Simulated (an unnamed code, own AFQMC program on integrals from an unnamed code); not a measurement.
# SiNH2 (doublet): AFQMC on the coupled-cluster ladder at scale of all distances = 1.274, cc-pVDZ, part 2 of 2

unnamed code, Gaussian basis, and an in-house AFQMC program on its integrals; all values are calculated; cc-pVDZ, frozen cores. The steps go on from the part before.

## 10. Phaseless AFQMC, CISD trial on ROHF

It reads the integrals that the CCSD(T) run on this determinant wrote.

On the command line:

```bash
$ afqmc ham --method phaseless --trial cisd --walkers 60 --populations 1 --least-time 40 --time-step 0.005 --steps-per-block 50 --equilibration-blocks 40 --max-blocks 300 --target-error 0.0008 --factor-cut 1e-05 --start spin_pure --seed 9114 --release-times 0.24,0.51,0.99,1.62,2.4 --release-step 0.03 --release-every 4 --taylor-order 6
```

The program printed:

```text
orbitals 36  electrons 6 5  factors 260 of 409
reference energy -344.37009627 Eh
CCSD correlation -0.29264229 Eh in 16 cycles, weight of the determinant in the CISD state 0.8107
energy of the start -344.662739 Eh
 block  time / (1/Eh)  mean weight  energy / Eh
     1     0.250  1.0006  -344.657859
     2     0.500  0.9996  -344.662330
     3     0.750  1.0007  -344.663255
     4     1.000  0.9983  -344.664991
     5     1.250  1.0016  -344.671824
     6     1.500  1.0007  -344.674444
     7     1.750  1.0029  -344.666450
     8     2.000  1.0016  -344.665153
     9     2.250  0.9982  -344.669882
    10     2.500  1.0011  -344.672793
    17     4.250  0.9998  -344.676308
    25     6.250  0.9982  -344.669110
    33     8.250  0.9975  -344.664670
    41    10.250  0.9990  -344.680887
    49    12.250  1.0006  -344.679952
    57    14.250  0.9993  -344.684858
    65    16.250  1.0003  -344.683025
    73    18.250  1.0003  -344.677280
    81    20.250  1.0013  -344.692065
    89    22.250  0.9987  -344.681696
    97    24.250  0.9989  -344.690710
   105    26.250  0.9998  -344.665115
   113    28.250  1.0010  -344.668804
   121    30.250  0.9988  -344.657935
   129    32.250  0.9973  -344.666765
   137    34.250  1.0020  -344.672086
   145    36.250  1.0028  -344.674683
   153    38.250  1.0014  -344.714947
   161    40.250  1.0005  -344.689469
   169    42.250  0.9981  -344.667518
   177    44.250  1.0016  -344.666495
   185    46.250  1.0006  -344.714780
   193    48.250  0.9978  -344.686283
   201    50.250  0.9987  -344.674154
   209    52.250  1.0016  -344.663904
   217    54.250  0.9988  -344.682781
   225    56.250  1.0011  -344.679269
   233    58.250  0.9978  -344.673890
   241    60.250  1.0009  -344.679620
   249    62.250  0.9980  -344.686923
   257    64.250  1.0008  -344.674467
   265    66.250  1.0010  -344.679534
   273    68.250  0.9996  -344.672297
   281    70.250  0.9975  -344.689761
   289    72.250  1.0009  -344.661792
   297    74.250  1.0004  -344.681582
   305    76.250  0.9976  -344.669414
   313    78.250  0.9986  -344.673108
   321    80.250  1.0028  -344.690793
   329    82.250  1.0024  -344.666562
   337    84.250  1.0007  -344.709582
blocks merged  error / Eh  count
     1  0.000894  300
     2  0.001084  150
     4  0.001307  75
     8  0.001575  37
    16  0.001725  18
    32  0.001688  9
released: time / (1/Eh)  energy / Eh  error  mean overlap
  0.24  -344.680334  0.001861  1.0030
  0.51  -344.681267  0.001506  1.0029
  0.99  -344.678963  0.000910  1.0018
  1.62  -344.678708  0.001328  0.9989
  2.40  -344.676642  0.001613  1.0403
energy -344.680130 +/- 0.001725 Eh
```

Hardware: 1 thread of Intel Xeon Platinum 8488C (Sapphire Rapids), shared host.

Energy -9379.2242 ± 0.0469 eV. Caveats: constraint bias not in the error; error above the target.

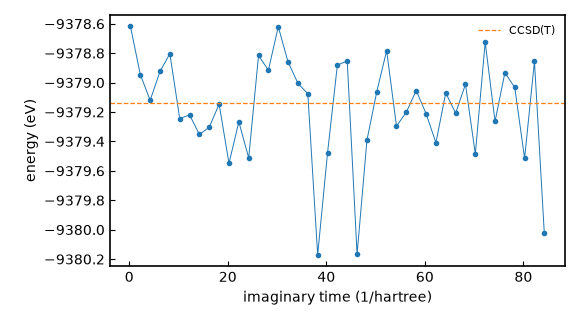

Block energies along the walk.

## 11. CCSD(T) on UHF

Contents of in.yaml:

```yaml
crystal:
  periodic: [false, false, false]
  atoms:
    - {symbol: Si, position_ang: [0.000000, 0.000000, 0.822407]}
    - {symbol: N, position_ang: [0.000000, 0.000000, -1.350359]}
    - {symbol: H, position_ang: [0.000000, 1.063780, -2.075345]}
    - {symbol: H, position_ang: [0.000000, -1.063781, -2.075345]}
basis:
  gaussian: {orbitals: cc-pVDZ}
magnetization: {spin_polarized: true, initial_magnetization: 1}
correlation: {method: ccsd_t, electrons: outside_noble_gas, hamiltonian_folder: ham}
```

On the command line:

```bash
$ dft run in.yaml --threads 1 --pin off --events-out ev --progress --plain --max-ram 1382MiB
```

The program printed, shortened:

```text
Functional definition: HF
  name "HF"
  cite "Fock, Z. Phys. 61, 126 (1930) doi:10.1007/BF01340294"
  parent pbe
[...]
409 factors; integrals over basis functions are off by at most 1.3e-3 eV
[...]
mean field -9371.02956827 eV, -344.3789847221 hartree, gradient 1.9e-6 eV, S^2 1.582802; 27 other end points of the search recorded, 0 dependent functions left out
determinant -9371.02956827 eV, -344.3789847221 hartree, with singles and doubles -9378.66063612 eV, -344.6594212931 hartree
determinant -9370.91225912 eV, -344.3746736902 hartree, with singles and doubles -9378.75527383 eV, -344.6628991648 hartree
determinant -9370.89186418 eV, -344.3739241901 hartree, with singles and doubles -9378.73545647 eV, -344.6621708902 hartree
determinant -9370.69467514 eV, -344.3666776264 hartree, with singles and doubles -9378.60982604 eV, -344.6575540568 hartree
[...]
determinant -9370.91225912 eV, -344.3746736902 hartree, with singles and doubles -9378.75576534 eV, -344.6629172273 hartree
determinant -9370.89186418 eV, -344.3739241901 hartree, with singles and doubles -9378.74870936 eV, -344.6626579250 hartree
determinant -9370.69467514 eV, -344.3666776264 hartree, with singles and doubles -9378.67130564 eV, -344.6598133904 hartree
determinant -9370.69329377 eV, -344.3666268622 hartree, with singles and doubles -9378.68356099 eV, -344.6602637665 hartree
6 core orbitals not correlated: weight in the atoms' cores, before any rotation towards them, 1.000 or more for the frozen orbitals, at most 0.000 for the correlated occupied ones
reference -9370.91225912 eV, -344.3746736902 hartree; 6, 5 occupied and 30, 31 virtual orbitals, 409 factors
second order -7.09311792 eV of doubles, -0.00000000 eV of singles
cycle   1  -7.84350399 eV  change    2.2e-6 eV  update   1.4e-6
perturbative correction -0.38363923 eV, -0.0140984817 hartree
Total energy: -9379.13940234 eV, -344.6770156271 hartree
```

Run time: 9.5 s. Hardware: 1 thread of Intel Xeon Platinum 8488C (Sapphire Rapids), shared host.

From the report: ⟨S²⟩ of the determinant 0.783 (pure doublet: 0.75); correlation -8.2271 eV; T1 0.047; largest double amplitude 0.09.

This run also writes the integrals to the folder ham.

## 12. CCSDT(Q) on UHF

Changes to in.yaml since step 11:

```diff
@@ -10,2 +10,2 @@
 magnetization: {spin_polarized: true, initial_magnetization: 1}
-correlation: {method: ccsd_t, electrons: outside_noble_gas, hamiltonian_folder: ham}
+correlation: {method: ccsdt_q, electrons: outside_noble_gas}
```

The command is unchanged.

The program printed, shortened:

```text
Functional definition: HF
  name "HF"
  cite "Fock, Z. Phys. 61, 126 (1930) doi:10.1007/BF01340294"
  parent pbe
[...]
791 factors; integrals over basis functions are off by at most 1.4e-7 eV
[...]
mean field -9371.02961836 eV, -344.3789865627 hartree, gradient 1.8e-6 eV, S^2 1.582803; 27 other end points of the search recorded, 0 dependent functions left out
determinant -9371.02961836 eV, -344.3789865627 hartree, with singles and doubles -9378.66068594 eV, -344.6594231237 hartree
determinant -9370.91231424 eV, -344.3746757158 hartree, with singles and doubles -9378.75532765 eV, -344.6629011424 hartree
determinant -9370.89191862 eV, -344.3739261907 hartree, with singles and doubles -9378.73550862 eV, -344.6621728066 hartree
determinant -9370.69473353 eV, -344.3666797724 hartree, with singles and doubles -9378.60988241 eV, -344.6575561285 hartree
[...]
determinant -9370.89191862 eV, -344.3739261907 hartree, with singles and doubles -9378.74876241 eV, -344.6626598743 hartree
determinant -9370.69473353 eV, -344.3666797724 hartree, with singles and doubles -9378.67136194 eV, -344.6598154595 hartree
determinant -9370.69335216 eV, -344.3666290077 hartree, with singles and doubles -9378.68361580 eV, -344.6602657807 hartree
6 core orbitals not correlated: weight in the atoms' cores, before any rotation towards them, 1.000 or more for the frozen orbitals, at most 0.000 for the correlated occupied ones
reference -9370.91231424 eV, -344.3746757158 hartree; 6, 5 occupied and 30, 31 virtual orbitals, 791 factors
second order -7.09314167 eV of doubles, -0.00000000 eV of singles
cycle   1  -7.27467834 eV  change   -1.8e-1 eV  update   1.5e-1
[...]
cycle  26  -8.26461207 eV  change   -2.9e-7 eV  update   6.7e-7
perturbative correction -0.06433317 eV, -0.0023642005 hartree
Total energy: -9379.24125949 eV, -344.6807588080 hartree
```

Wall time 26 s (1 thread of Intel Xeon Platinum 8488C (Sapphire Rapids), shared host); peak memory 0.29 GiB.

From the report: ⟨S²⟩ of the determinant 0.783 (pure doublet: 0.75); correlation -8.3289 eV; T1 0.055; largest double amplitude 0.14.

## 13. Phaseless AFQMC, CISD trial on UHF

It reads the integrals that the CCSD(T) run on this determinant wrote.

On the command line:

```bash
$ afqmc ham --method phaseless --trial cisd --walkers 60 --populations 1 --least-time 40 --time-step 0.005 --steps-per-block 50 --equilibration-blocks 40 --max-blocks 300 --target-error 0.0008 --factor-cut 1e-05 --start spin_pure --seed 9114 --release-times 0.24,0.51,0.99,1.62,2.4 --release-step 0.03 --release-every 4 --taylor-order 6
```

The program printed:

```text
orbitals 36  electrons 6 5  factors 260 of 409
reference energy -344.37467369 Eh
CCSD correlation -0.28824336 Eh in 17 cycles, weight of the determinant in the CISD state 0.8177
energy of the start -344.662060 Eh
 block  time / (1/Eh)  mean weight  energy / Eh
     1     0.250  0.9989  -344.658277
     2     0.500  0.9989  -344.664717
     3     0.750  1.0002  -344.659636
     4     1.000  1.0009  -344.665770
     5     1.250  1.0013  -344.669666
     6     1.500  0.9997  -344.670074
     7     1.750  1.0020  -344.663707
     8     2.000  0.9998  -344.666802
     9     2.250  0.9980  -344.670706
    10     2.500  1.0006  -344.677134
    17     4.250  1.0025  -344.676155
    25     6.250  0.9990  -344.691126
    33     8.250  0.9998  -344.676257
    41    10.250  0.9997  -344.682350
    49    12.250  1.0015  -344.674714
    57    14.250  1.0007  -344.689642
    65    16.250  1.0004  -344.673518
    73    18.250  1.0006  -344.674350
    81    20.250  1.0006  -344.671351
    89    22.250  0.9979  -344.697014
    97    24.250  0.9981  -344.674970
   105    26.250  0.9994  -344.678881
   113    28.250  1.0006  -344.667242
   121    30.250  0.9982  -344.665984
   129    32.250  0.9981  -344.669734
   137    34.250  1.0007  -344.668584
   145    36.250  1.0003  -344.683246
   153    38.250  1.0000  -344.669698
   161    40.250  0.9995  -344.673755
   169    42.250  0.9989  -344.682344
   177    44.250  1.0016  -344.686274
   185    46.250  1.0013  -344.677299
   193    48.250  0.9989  -344.677355
   201    50.250  0.9984  -344.684195
   209    52.250  1.0041  -344.679849
   217    54.250  0.9994  -344.685931
   225    56.250  1.0008  -344.674835
   233    58.250  0.9971  -344.678220
   241    60.250  1.0005  -344.678457
   249    62.250  0.9990  -344.674559
   257    64.250  1.0000  -344.700445
   265    66.250  1.0001  -344.680409
   273    68.250  1.0001  -344.670529
   281    70.250  0.9980  -344.681881
   289    72.250  1.0004  -344.670470
   297    74.250  1.0000  -344.666677
   305    76.250  0.9997  -344.684391
   313    78.250  1.0015  -344.681959
   321    80.250  1.0036  -344.670573
   329    82.250  1.0004  -344.676232
   337    84.250  1.0041  -344.729753
blocks merged  error / Eh  count
     1  0.000620  300
     2  0.000758  150
     4  0.000958  75
     8  0.001082  37
    16  0.001227  18
    32  0.001174  9
released: time / (1/Eh)  energy / Eh  error  mean overlap
  0.24  -344.680654  0.001238  0.9932
  0.51  -344.680574  0.001124  0.9907
  0.99  -344.681432  0.001219  0.9873
  1.62  -344.677802  0.001481  1.0064
  2.40  -344.681560  0.001759  0.9937
energy -344.678416 +/- 0.001227 Eh
```

Energy -9379.1775 ± 0.0334 eV. Caveats: constraint bias not in the error; error above the target.

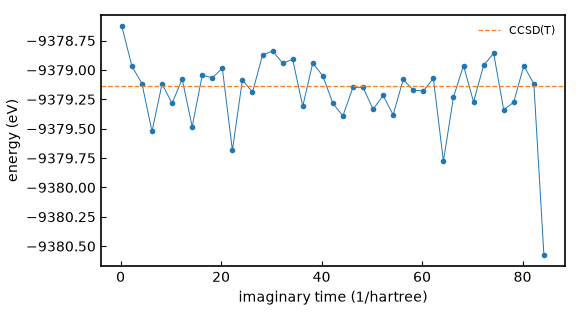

Block energies along the walk.

## 14. AFQMC on the ladder

On the ROHF determinant, counted from CCSDT(Q) (a yardstick, not exact):

```tsv
level	energy (eV)	from CCSDT(Q) (kcal/mol)	statistical error (kcal/mol)
HF	-9370.7877	+194.46	
MP2	-9377.9968	+28.21	
CCSD	-9378.7509	+10.82	
CCSD(T)	-9379.1404	+1.84	
CCSDT(Q)	-9379.2203	0.00	
Phaseless AFQMC, CISD trial, step 0.005, 60 walkers	-9379.2242	-0.09	1.08
```

On the UHF determinant, counted from CCSDT(Q) (a yardstick, not exact):

```tsv
level	energy (eV)	from CCSDT(Q) (kcal/mol)	statistical error (kcal/mol)
HF	-9370.9123	+192.07	
MP2	-9378.0054	+28.50	
CCSD	-9378.7558	+11.20	
CCSD(T)	-9379.1394	+2.35	
CCSDT(Q)	-9379.2413	0.00	
Phaseless AFQMC, CISD trial, step 0.005, 60 walkers	-9379.1775	+1.47	0.77
```

The functionals' totals stand on their own zeros and serve differences with other points: PBE -9390.169 eV; r2SCAN -9394.095 eV; PBE0 -9390.510 eV; B3LYP -9396.315 eV; wB97M-V -9394.379 eV; B2PLYP -9390.786 eV.

## 15. What came out

This closing draws on all 2 parts.

| quantity | value |
| --- | --- |
| CCSD(T) on ROHF from CCSDT(Q) | +1.84 kcal/mol |
| Phaseless AFQMC, CISD trial on ROHF from CCSDT(Q) | -0.09 ± 1.08 kcal/mol |
| CCSD(T) on UHF from CCSDT(Q) | +2.35 kcal/mol |
| Phaseless AFQMC, CISD trial on UHF from CCSDT(Q) | +1.47 ± 0.77 kcal/mol |

**Reading.** On ROHF the phaseless walk with the CISD trial lies -0.09 kcal/mol from CCSDT(Q), within three error bars. On UHF the phaseless walk with the CISD trial lies +1.47 kcal/mol from CCSDT(Q), within three error bars. Error bars are statistical and leave out the constraint, the time step and what remains of the start.
